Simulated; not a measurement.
## BAs (F-43m): birefringence under uniaxial strain

Cubic BAs (F-43m) is strained along the cube axis z = [001] with x and y held fixed, and the static electronic response is computed along x and z.

It takes space group F-43m (No. 216, cubic). The conventional cell has a = 4.777 Å, b = 4.777 Å, c = 4.777 Å, α = 90.00°, β = 90.00°, γ = 90.00°. As on site c is surrounded by 4 B at 2.07 Å. B on site a is surrounded by 4 As at 2.07 Å.

Method: PBE, independent particles, k-mesh 8×8×8 with interpolation inside its cells, Gaussian parameter 0.1 eV.

Launch of the response step: `dft run input.yaml --threads 4 --pin off --max-ram 8192MiB --backend cpu --events-out ev --progress --plain --runs-dir out`. The series took 22 s in all, on 4 threads of Intel(R) Xeon(R) Platinum 8488C (Sapphire Rapids), on a shared host.

```
strain along z (%)  ε∞ along x  ε∞ along z  ε_z − ε_x
              -2.0           ?           ?          ?
              -1.0     10.1214      9.9374    -0.1840
              +0.0     10.0996     10.0996    +0.0000
              +1.0     10.0844     10.2711    +0.1866
              +2.0     10.0759     10.4518    +0.3760
              +3.0     10.0742     10.6422    +0.5680
```

To first order the splitting is linear in the strain, ε_z − ε_x = −ε² (p₁₁ − p₁₂) · strain.

Working, on the rows shown:

| x = strain | y = ε_z − ε_x |
| --- | --- |
| -0.01 | -0.184 |
| 0 | 0 |
| 0.01 | 0.1866 |
| 0.02 | 0.376 |
| 0.03 | 0.568 |

Means: x̄ = 0.01, ȳ = 0.18932. Σ(x − x̄)(y − ȳ) = 0.0188, Σ(x − x̄)² = 0.001. Slope = 0.0188 / 0.001 = 18.8; intercept = ȳ − slope · x̄ = 0.00132. The line misses the rows shown by at most 0.0027.

**Question.** What does the fit predict for the withheld row, and how well does it do?

**Answer.** At x = -0.02 the line gives y = -0.37468. The run gave -0.3655, so the extrapolation is off by 0.0092, 1.0 % of the range in the table.

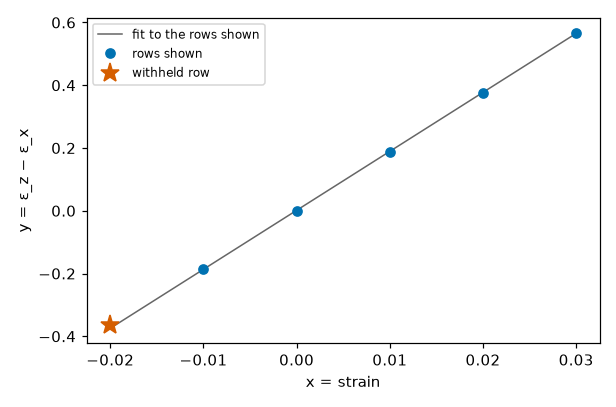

Between the rows on either side of x = 0 the slope is (0.1866 − -0.184) / (0.01 − (-0.01)) = 18.53. So p₁₁ − p₁₂ = −18.53 / 10.10² = -0.182, and 1 % of strain gives n_z − n_x = +0.0292. These are long-wavelength values at fixed fractional positions; over small gaps they hang strongly on the gap. Excitons are left out and so are local fields; PBE gaps are as a rule too small. Spin-orbit coupling is left out.

[Logs are printed without paths, hosts, clocks, repeated set-up lines and the standing remarks that a program may print on its own settings, such as how far it seeks lower states.]
